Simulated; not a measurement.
# CsCl: crystal structure

CsCl (space group Pm3̄m, No. 221); a = 4.206 Å. Cell and atoms were relaxed with PBE.

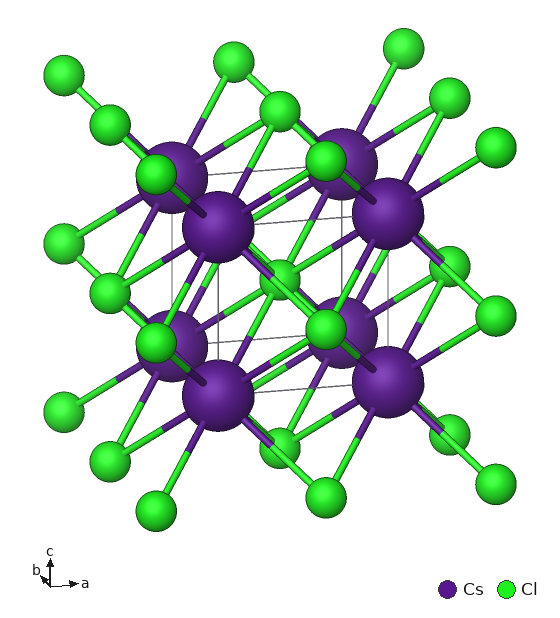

Atoms beyond the cell are drawn where they complete the neighbours of those inside.

Around each Cs lie eight Cl, at the corners of a regular cube, 3.64 Å away. The CsCl₈ cubes share faces, edges and corners with one another. Each Cl is bound to eight Cs. Taken together, the bonds run through the whole crystal in three dimensions.

With 1 formula unit in a cell of 74.4 Å³ the density is 3.76 g/cm³.

Measured cost: 1.7 s on 4 threads of Arm Neoverse V2, shared host (cell relaxation, PBE, CsCl, 2 atoms, k-mesh 6×6×6, cutoff 420 eV).
